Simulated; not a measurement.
## Geometry relaxation of ThGa2

- system: ThGa2 (I4₁/amd, 6 atoms in the cell)
- method: DFT PBEsol, scalar-relativistic, plane waves, PAW, no spin polarisation

The structure derives from an entry of the Crystallography Open Database. Figures and captions count atoms from 1; the log counts them from 0 in places.

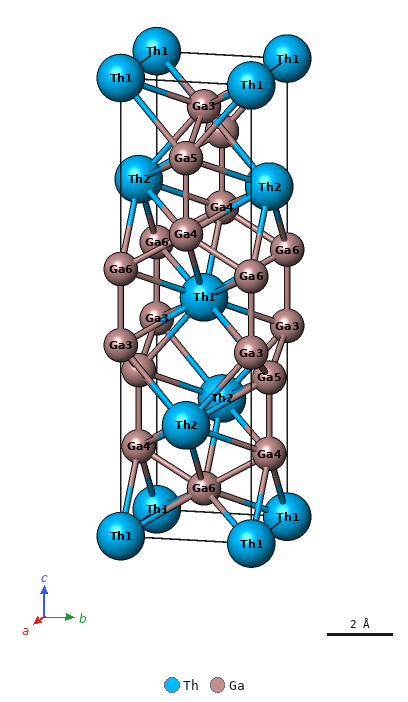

Figure 1. The structure as given in the input (ball-and-stick view of the cell 2 times as large as that of the calculation, set on its symmetry axes, seen slightly off an axis; atoms are numbered from 1 in the order of the input). Near neighbours in the crystal (not all of them lie inside the picture): Th has 12 Ga at 3.22 Å; Ga has 3 Ga at 2.42 to 2.43 Å and 6 Th at 3.22 Å.

## Key numbers

- outcome: converged
- space group (tolerance 0.01 Å): I4₁/amd (141)
- electrons treated: 76
- free energy: −41089.0654 eV
- Fermi energy: 13.489 eV
- gap on the k-point mesh: none (metallic)
- pressure: 0.04 GPa
- final volume: 129.35 Å³
- largest force (length of the vector) at the end: 0.006 eV/Å
- final cell: a = 7.869 Å, b = 7.869 Å, c = 7.869 Å, α = 148.94°, β = 148.94°, γ = 44.50°
- hardware: 4 threads of Arm Neoverse V2, 24 GiB of memory available, shared host
- wall time: 25 s (CPU time 97 s)
- peak memory: 0.81 GiB

## Notes

Spin–orbit coupling is left out, which matters for Th.

## Input
```yaml
crystal:
  lattice:
    - [-2.1064160585, 2.1064160585, 7.2878986147]
    - [2.1064160585, -2.1064160585, 7.2878986147]
    - [2.1064160585, 2.1064160585, -7.2878986147]
  atoms:
    - { symbol: Th, position: [0.0, 0.0, 0.0] }
    - { symbol: Th, position: [0.75, 0.25, 0.5] }
    - { symbol: Ga, position: [0.4168440186, 0.4168440186, 0.0] }
    - { symbol: Ga, position: [0.1668440186, 0.6668440186, 0.5] }
    - { symbol: Ga, position: [0.3331559814, 0.8331559814, 0.5] }
    - { symbol: Ga, position: [0.5831559814, 0.5831559814, 0.0] }
basis:
  ecutwfc: 420
  ecutrho_ratio: 4
kpoints:
  mp_grid: { grid: [10, 10, 10] }
hamiltonian:
  xc: pbesol
scf:
  occupations: { method: gaussian, width: 0.05 }
output:
  forces: true
  stress: true
  eigenvalues: true
relax:
  f_tol: 0.01
  max_steps: 40
  cell: { stress_tol: 0.1, fix: [volume] }
```

Launch command:
```bash
dft run input.yaml --threads 4 --pin off --max-ram 8192MiB --backend cpu --events-out ev --progress --plain --runs-dir out
```

## What the program printed
```
basis.fft_grid_basis auto: the FFT boxes are laid along the combinations [[1, 0, 1], [0, 1, 1], [0, 0, 1]] of the cell's own vectors, 4.213, 4.213 and 7.873 Å long. The dense box has 30×30×54 points. Along the cell's own vectors, as sized, it would have 54×54×54, 3.24 times as many. Of the 16 symmetry operations that the crystal satisfies within crystal.symmetry.tolerance (time reversal apart; of a slab, those that keep its plane) the dense box along the cell's own vectors carries 16, and the one as laid loses 12 of those. basis.fft_grid_basis: typed keeps the cell's own vectors: state it where this run's energies or levels are differenced outside the engine with another run's, or held beside a run that keeps those vectors.
Engine: dft, aarch64-unknown-linux-gnu
Pseudopotentials: kind: paw
Pseudopotential: Th, paw, valence charge 12, recommended cutoff 420 eV (normal), Th.paw
Pseudopotential: Ga, paw, valence charge 13, recommended cutoff 420 eV (normal), Ga.paw
Functional definition: PBEsol
  exchange = pbesol_x
  correlation = pbesol_c
Crystal: 6 atoms, lattice volume = 129.345 Å³
Basis set: ecut = 420 eV, 2509 PW (Γ), FFT grids on a1+a3, a2+a3, a3, exchange–correlation on 60×60×108 points (8 copies of the dense FFT grid, shifted against one another)
Bands: 46, of which v1, the nominal top of the filled ones, is band 38 counted from 1 (37 counted from 0)
Symmetry: 16 space group operations
Space group: I41/amd (ITA 141), of the structure as read, at distance tolerance 5.1e-5 Å
k-points: 102 of 1000
Non-local potential: Th, projectors of the file, l = 0: 3, l = 1: 2, l = 2: 2, l = 3: 3
Non-local potential: Ga, projectors of the file, l = 0: 2, l = 1: 2, l = 2: 3, l = 3: 1
PAW form: soft (Blöchl's): semilocal exchange-correlation on the pseudo side does not see the compensation charge
PAW frozen core: Th, regenerated for the run's functional, and the local potential with it (the file was generated under x = pbe(κ = 0.804, μ = 0.2195149727645171), c = pbe(β = 0.06672455060314922))
PAW frozen core: Ga, regenerated for the run's functional, and the local potential with it (the file was generated under x = pbe(κ = 0.804, μ = 0.2195149727645171), c = pbe(β = 0.06672455060314922))
PAW one-centre angular grid: Th, 590 points (default); XC on 64 Gauss nodes
PAW one-centre angular grid: Ga, 590 points (default); XC on 64 Gauss nodes
Initial density: superposition of atomic densities (neutral atoms: chi_scale 0, normalization atom), corrected by the library's trained network
Initial wavefunctions: pseudopotential atomic-orbital guess
Functional: x = pbesol(κ = 0.804, μ = 0.12345679012345678), c = pbesol(β = 0.046)
SCF iter   1: F=—  HF=-41089.067761 eV  |F-HF|=—  |Δ(HF+E_count)|=         —  Δρ=3.40e-3  dr2=9.25e-3  ethr=1.77e-3  ⟨swp⟩=5.3  Hψ=19590  notcnv=0
preconditioner: auto → Kerker (q_TF=auto, 2.497 Å⁻¹)  [metal: Δε(μ)=0.047 eV  Ē_g=13.455 eV  σ=0.050 eV  W_gap=0.48  n_scr=32 (ndim 8)  ℏωp=27.7 eV  f_vac=0.000  D(μ)=0.70/eV (n_scr^D=2)]
SCF iter   2: F=—  HF=-41089.065840 eV  |F-HF|=—  |Δ(HF+E_count)|=   1.92e-3  Δρ=1.54e-3  dr2=2.41e-3  ethr=1.22e-5  ⟨swp⟩=2.2  Hψ=9843  notcnv=0  defer=222
SCF iter   3: F=—  HF=-41089.065492 eV  |F-HF|=—  |Δ(HF+E_count)|=   3.48e-4  Δρ=9.43e-4  dr2=9.16e-4  ethr=3.17e-6  ⟨swp⟩=2.2  Hψ=7524  notcnv=0  defer=222
SCF iter   4: F=—  HF=-41089.065319 eV  |F-HF|=—  |Δ(HF+E_count)|=   1.72e-4  Δρ=1.58e-4  dr2=4.67e-5  ethr=1.21e-6  ⟨swp⟩=2.0  Hψ=8134  notcnv=0  defer=222
SCF iter   5: F=—  HF=-41089.065317 eV  |F-HF|=—  |Δ(HF+E_count)|=   2.71e-6  Δρ=2.42e-5  dr2=1.15e-6  ethr=6.14e-8  ⟨swp⟩=2.0  Hψ=5395  notcnv=0  defer=222
SCF iter   6: F=-41089.065316 eV  HF=-41089.065317 eV  |F-HF|=3.01e-8  |Δ(HF+E_count)|=   4.22e-8  Δρ=7.84e-6  dr2=9.36e-8  ethr=1.32e-10  ⟨swp⟩=10.0  Hψ=26212  notcnv=0
SCF 1 converged in 6 iterations: F = -41089.065316 eV  dr2 = 9.36e-8
  greatest PAW one-centre occupation: 0.994 electrons in one spin orbital (limit 2), on the Ga atom at site 5 (counted from 0), in its partial waves of l = 2
relax step   1: F+E_penalty+E_count = -41089.06531648 eV  Δ(F+E_penalty+E_count) = +0.000e0 eV  max|allowed force component| = 2.558e-2 eV/Å  Δτ_max = 0.0000 Å  P = +0.031 GPa  Ω = 129.345 Å³  fix = [volume]  reactions: volume +0.031 GPa  (6 SCF iters, dr2 threshold 1.00e-7 eV, accepted)
Initial density: handed on by an earlier stage of this run
Initial wavefunctions: those handed on with the density
iter 1 solved again at ethr=1.35e-8 eV; its pass at ethr=3.10e-3 eV (dr2=1.03e-5 eV) is discarded
SCF iter   1: F=—  HF=-41089.065388 eV  |F-HF|=—  |Δ(HF+E_count)|=         —  Δρ=1.02e-4  dr2=1.37e-5  ethr=1.35e-8  ⟨swp⟩=3.3  Hψ=25688  notcnv=0
preconditioner: auto → Resta (q_TF=auto, 2.497 Å⁻¹)  ε∞=5.2  [insulator: Δε(μ)=0.055 eV  Ē_g=13.474 eV  σ=0.050 eV  W_gap=0.55  n_scr=32 (ndim 8)  ℏωp=27.7 eV  f_vac=0.000  D(μ)=0.71/eV (n_scr^D=2)  ε∞_Penn≈5.2]
SCF iter   2: F=—  HF=-41089.065384 eV  |F-HF|=—  |Δ(HF+E_count)|=   4.04e-6  Δρ=5.73e-5  dr2=4.36e-6  ethr=1.35e-8  ⟨swp⟩=2.0  Hψ=5082  notcnv=0
SCF iter   3: F=-41089.065383 eV  HF=-41089.065383 eV  |F-HF|=2.57e-8  |Δ(HF+E_count)|=   1.26e-6  Δρ=5.30e-6  dr2=3.14e-8  ethr=5.38e-11  ⟨swp⟩=5.5  Hψ=23974  notcnv=0
SCF 2 converged in 3 iterations: F = -41089.065383 eV  dr2 = 3.14e-8
  greatest PAW one-centre occupation: 0.994 electrons in one spin orbital (limit 2), on the Ga atom at site 4 (counted from 0), in its partial waves of l = 2
relax step   2: F+E_penalty+E_count = -41089.06538257 eV  Δ(F+E_penalty+E_count) = -6.609e-5 eV  max|allowed force component| = 5.967e-3 eV/Å  Δτ_max = 0.0013 Å  P = +0.036 GPa  Ω = 129.345 Å³  energy of the carried Pulay correction = +3.911e-16 eV  fix = [volume]  reactions: volume +0.036 GPa  (3 SCF iters, dr2 threshold 4.09e-8 eV, accepted)
Initial wavefunctions: pseudopotential atomic-orbital guess (no wavefunctions were taken with the density)
iter 1 solved again at ethr=2.84e-8 eV; its pass at ethr=3.10e-3 eV (dr2=2.16e-5 eV) is discarded
SCF iter   1: F=—  HF=-41089.065387 eV  |F-HF|=—  |Δ(HF+E_count)|=         —  Δρ=5.36e-6  dr2=3.11e-8  ethr=2.84e-8  ⟨swp⟩=4.3  Hψ=34139  notcnv=0
preconditioner: auto → Resta (q_TF=auto, 2.497 Å⁻¹)  ε∞=5.2  [insulator: Δε(μ)=0.055 eV  Ē_g=13.473 eV  σ=0.050 eV  W_gap=0.55  n_scr=32 (ndim 8)  ℏωp=27.7 eV  f_vac=0.000  D(μ)=0.71/eV (n_scr^D=2)  ε∞_Penn≈5.2]
SCF iter   2: F=—  HF=-41089.065384 eV  |F-HF|=—  |Δ(HF+E_count)|=   3.10e-6  Δρ=2.79e-6  dr2=9.71e-9  ethr=4.09e-11  ⟨swp⟩=2.7  Hψ=8872  notcnv=0
SCF iter   3: F=—  HF=-41089.065384 eV  |F-HF|=—  |Δ(HF+E_count)|=   1.03e-9  Δρ=1.58e-6  dr2=3.28e-9  ethr=1.28e-11  ⟨swp⟩=2.7  Hψ=7333  notcnv=0
SCF iter   4: F=-41089.065384 eV  HF=-41089.065384 eV  |F-HF|=7.28e-12  |Δ(HF+E_count)|=  4.22e-10  Δρ=1.44e-7  dr2=1.83e-11  ethr=1.00e-12  ⟨swp⟩=6.0  Hψ=23636  notcnv=0
SCF 3 converged in 4 iterations: F = -41089.065384 eV  dr2 = 1.83e-11
relax step   3: F+E_penalty+E_count = -41089.06538362 eV  Δ(F+E_penalty+E_count) = -1.056e-6 eV  max|allowed force component| = 5.943e-3 eV/Å  Δτ_max = 0.0000 Å  P = +0.036 GPa  Ω = 129.345 Å³  fix = [volume]  reactions: volume +0.036 GPa  stress off target by 5.39e-2 GPa on what of the cell is left free  SCF on the basis re-selected at this cell (its energy is not comparable with the rows above)  (4 SCF iters)
```

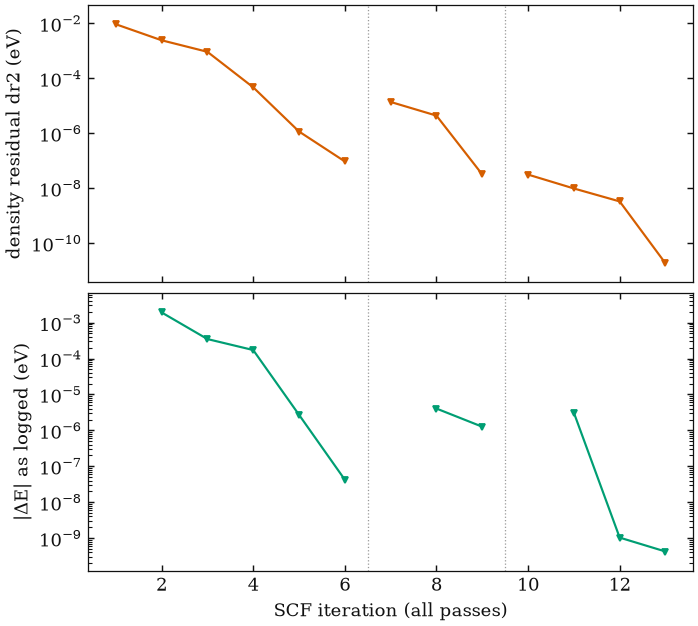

Figure 2. Convergence of the self-consistent field: density residual dr2 and size of the energy change against the SCF iteration. The dotted lines part the SCF passes of the relaxation: geometry steps, rejected trials and re-solves on a re-selected basis. The passes take 6, 3 and 4 iterations.

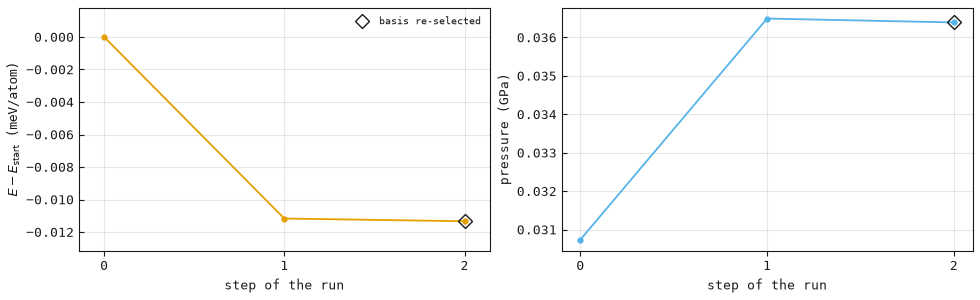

Figure 3. Progress of the relaxation, step by step (the first geometry is step 0 here and step 1 in the log). After 1 geometry step the energy has fallen by next to nothing (0.0 meV per atom). The largest force component goes from 0.026 to 0.0059 eV/Å. The pressure goes from 0.03 to 0.04 GPa. No atom moves by more than 0.005 Å relative to the cell. The space group stays I4_1/amd (No. 141). A last SCF at the same geometry on a re-selected plane-wave basis shifts the energy by next to nothing (0.0 meV per atom). (Atoms are counted from 1 in the order of the input.)

```
basis re-selected at this cell: Δ(F+E_penalty+E_count) = -1.056e-6 eV, ΔP = -0.000 GPa vs the last step (what re-selecting the basis moved, of the pressure what is left beyond the Pulay correction that the steps carried, after the strain that the cell walked since its last selection, with what the two solves' SCF thresholds leave and, on support functions, any second-order correction that the steps lacked; it is no measure of the basis error at this ecutwfc). This SCF's stress stands 5.39e-2 GPa from its target on what of the cell is left free (relax.cell.stress_tol is 1.00e-1 GPa) and its largest allowed force component is 5.94e-3 eV/Å (relax.f_tol is 1.00e-2 eV/Å): within both
SCF converged after 4 iterations
Free energy (F): -41089.065384 eV
Harris-Foulkes:  -41089.065384 eV  (|F-HF|=7.28e-12)
Internal energy: -41089.064501 eV  (E = F + TS)
E sigma→0 (E₀):  -41089.064942 eV
Entropy (-TS):   -0.000883 eV (-0.147 meV/atom)
Fermi energy:    13.489351 eV
--- Per-component energies (eV) ---
  E_band       = -9.037754
  E_kinetic    = 916.885752
  E_local      = -8368.923141  (includes V_loc(G=0)·N_el)
  E_nonlocal   = 2009.244541
  E_hartree    = 3874.998696
  E_xc         = -1052.841864
  E_vxc        = -596.690008  (∫ρ·V_xc dr)
  E_paw        = -31532.805232  (= ΣΔE_a)
  E_vpaw       = -1719.551973  (= ΣTr[D̂ρ^β])
  E_aug_tail   = -0.000471  (compensation charges beyond the density's cutoff)
  E_ewald      = -6939.349350
  E_core_change = 3.726569  (= ΣΔE_core)
  E_smearing   = -0.000883  (= −TS)
  E_closure    = -0.000000  (closes the sum)
  Σ components = -41089.065384   (vs F -41089.065384, Δ=0.00e0)
--- Forces (eV/Å), atoms counted from 1 ---
  atom   1  Th     0.00000000     0.00000000     0.00000000
  atom   2  Th     0.00000000     0.00000000     0.00000000
  atom   3  Ga     0.00000000     0.00000000    -0.00594350
  atom   4  Ga     0.00000000     0.00000000    -0.00594350
  atom   5  Ga     0.00000000     0.00000000     0.00594350
  atom   6  Ga    -0.00000000    -0.00000000     0.00594350
  max |Σ_I F_I| component: 1.39e-17 eV/Å
--- Stress (GPa, compression-positive) ---
        0.009452      -0.000000       0.000000
       -0.000000       0.009452      -0.000000
        0.000000       0.000000       0.090270
  P = ⅓ Tr σ = 0.0364 GPa (0.364 kbar)
--- Band table (eV; the first three rows and the last of 102) ---
  k-point 0: bands = ["-26.3346", "-26.3154", "-4.5358", "-4.1172", "-4.1172", "-4.0843", "-4.0843", "-3.9976", "-1.6033", "-1.4986", "-1.4986", "-1.4302", "-1.4248", "-1.3781", "-1.3767", "-1.3350", "-1.2955", "-1.2955", "-1.1869", "-1.1130", "-1.1130", "-1.0654", "-1.0358", "-1.0269", "-1.0244", "-1.0046", "-1.0046", "-0.9291", "3.3865", "6.4410", "6.5121", "11.7458", "11.8533", "11.8533", "11.9312", "12.4043", "12.4043", "12.6880", "13.6364", "13.9296", "14.2136", "14.6908", "14.6908", "14.9417", "14.9417", "15.2750"]
  k-point 1: bands = ["-26.3322", "-26.3140", "-4.5096", "-4.1582", "-4.1544", "-4.1394", "-4.1161", "-3.9921", "-1.6156", "-1.5094", "-1.4868", "-1.4405", "-1.4225", "-1.4025", "-1.3585", "-1.3333", "-1.2898", "-1.2897", "-1.1711", "-1.1255", "-1.1052", "-1.0596", "-1.0384", "-1.0282", "-1.0222", "-1.0069", "-0.9989", "-0.9174", "3.6376", "6.4106", "6.7394", "10.9533", "10.9991", "11.6368", "12.1466", "12.4802", "12.7787", "12.9863", "13.7725", "13.8832", "14.1528", "14.6540", "14.7267", "14.9716", "15.0182", "15.2033"]
  k-point 2: bands = ["-26.3259", "-26.3106", "-4.4455", "-4.2590", "-4.2507", "-4.2411", "-4.1931", "-3.9964", "-1.6317", "-1.5311", "-1.4671", "-1.4640", "-1.4629", "-1.4123", "-1.3244", "-1.3207", "-1.2755", "-1.2752", "-1.1441", "-1.1410", "-1.0826", "-1.0652", "-1.0555", "-1.0160", "-1.0152", "-1.0089", "-0.9807", "-0.8960", "4.2724", "6.4051", "7.0771", "9.9786", "10.3869", "10.6606", "12.0902", "12.6315", "12.9062", "13.5079", "13.7112", "13.7502", "13.7944", "14.4538", "15.1464", "15.1786", "15.2756", "15.3425"]
  k-point 101: bands = ["-26.3250", "-26.3250", "-4.2807", "-4.2807", "-4.1352", "-4.1352", "-4.0668", "-4.0668", "-1.5319", "-1.5319", "-1.5110", "-1.5110", "-1.4073", "-1.4073", "-1.3579", "-1.3579", "-1.2001", "-1.2001", "-1.1965", "-1.1965", "-1.0781", "-1.0781", "-1.0448", "-1.0448", "-1.0033", "-1.0033", "-0.9890", "-0.9890", "4.3100", "4.3100", "9.3203", "9.3203", "11.8147", "11.8147", "11.9079", "11.9079", "12.4192", "12.4192", "14.4308", "14.4308", "14.5189", "14.5189", "15.1818", "15.1818", "15.2791", "15.2791"]
--- Relaxed structure (2 steps of the walk, 2 accepted, 1 SCFs on fresh bases) ---
  F+E_penalty+E_count = -41089.06538362 eV   max|allowed force component| = 5.943e-3 eV/Å   (the final SCF, on the basis selected at the relaxed cell)
  cell:  # Å, volume = 129.3453 Å³
    - [-2.1071008894388634, 2.1071008894388634, 7.283162090298755]
    - [2.1071008894388634, -2.1071008894388634, 7.283162090298755]
    - [2.1071008894388634, 2.1071008894388634, -7.283162090298755]
  atoms:
    - { symbol: Th, position: [-1.2397288411534511e-20, -1.239728841153451e-20, -3.988227425430357e-36] }
    - { symbol: Th, position: [0.75, 0.25, 0.5] }
    - { symbol: Ga, position: [0.41675209589172085, 0.41675209589172085, 3.7832715966395013e-35] }
    - { symbol: Ga, position: [0.1667520958917208, 0.6667520958917208, 0.5] }
    - { symbol: Ga, position: [0.33324790410827915, 0.8332479041082792, 0.5] }
    - { symbol: Ga, position: [0.5832479041082793, 0.5832479041082793, -3.765477199403675e-35] }
```

## Trajectory as extended XYZ (Å, eV, eV/Å), 3 frames, from step=1 to step=3
```
6
Lattice="-2.1064 2.1064 7.2879 2.1064 -2.1064 7.2879 2.1064 2.1064 -7.2879" Properties=species:S:1:pos:R:3:forces:R:3 step=1 energy=-41089.06532 pressure_GPa=0.03
Th    0.0000    0.0000    0.0000    0.0000   0.0000   0.0000
Th    0.0000    2.1064    3.6439    0.0000   0.0000   0.0000
Ga    0.0000    0.0000    6.0758    0.0000   0.0000  -0.0256
Ga    2.1064    0.0000    2.4319    0.0000   0.0000  -0.0256
Ga    2.1064    0.0000    4.8560    0.0000   0.0000   0.0256
Ga    0.0000    0.0000    8.5000    0.0000   0.0000   0.0256
6
Lattice="-2.1071 2.1071 7.2832 2.1071 -2.1071 7.2832 2.1071 2.1071 -7.2832" Properties=species:S:1:pos:R:3:forces:R:3 step=2 energy=-41089.06538 pressure_GPa=0.04
Th    0.0000    0.0000    0.0000    0.0000   0.0000   0.0000
Th    0.0000    2.1071    3.6416    0.0000   0.0000   0.0000
Ga    0.0000    0.0000    6.0705    0.0000   0.0000  -0.0060
Ga    2.1071    0.0000    2.4290    0.0000   0.0000  -0.0060
Ga    2.1071    0.0000    4.8542    0.0000   0.0000   0.0060
Ga    0.0000    0.0000    8.4958    0.0000   0.0000   0.0060
6
Lattice="-2.1071 2.1071 7.2832 2.1071 -2.1071 7.2832 2.1071 2.1071 -7.2832" Properties=species:S:1:pos:R:3:forces:R:3 step=3 energy=-41089.06538 pressure_GPa=0.04
Th    0.0000    0.0000    0.0000    0.0000   0.0000   0.0000
Th    0.0000    2.1071    3.6416    0.0000   0.0000   0.0000
Ga    0.0000    0.0000    6.0705    0.0000   0.0000  -0.0059
Ga    2.1071    0.0000    2.4290    0.0000   0.0000  -0.0059
Ga    2.1071    0.0000    4.8542    0.0000   0.0000   0.0059
Ga    0.0000    0.0000    8.4958    0.0000   0.0000   0.0059
```

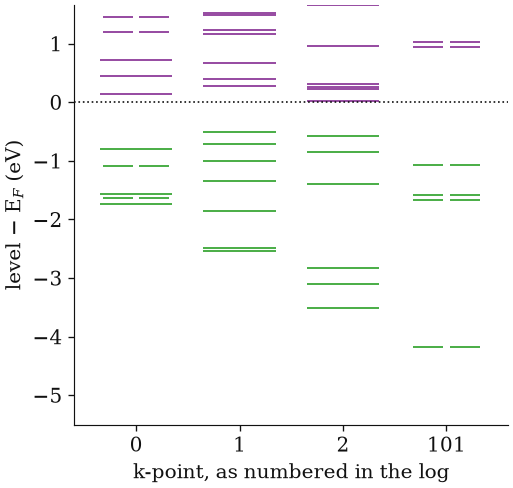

Figure 4. Kohn–Sham levels near the Fermi level (dotted) at the few k-points that the log prints; levels within 0.02 eV of each other stand side by side. The system is metallic on the full mesh.
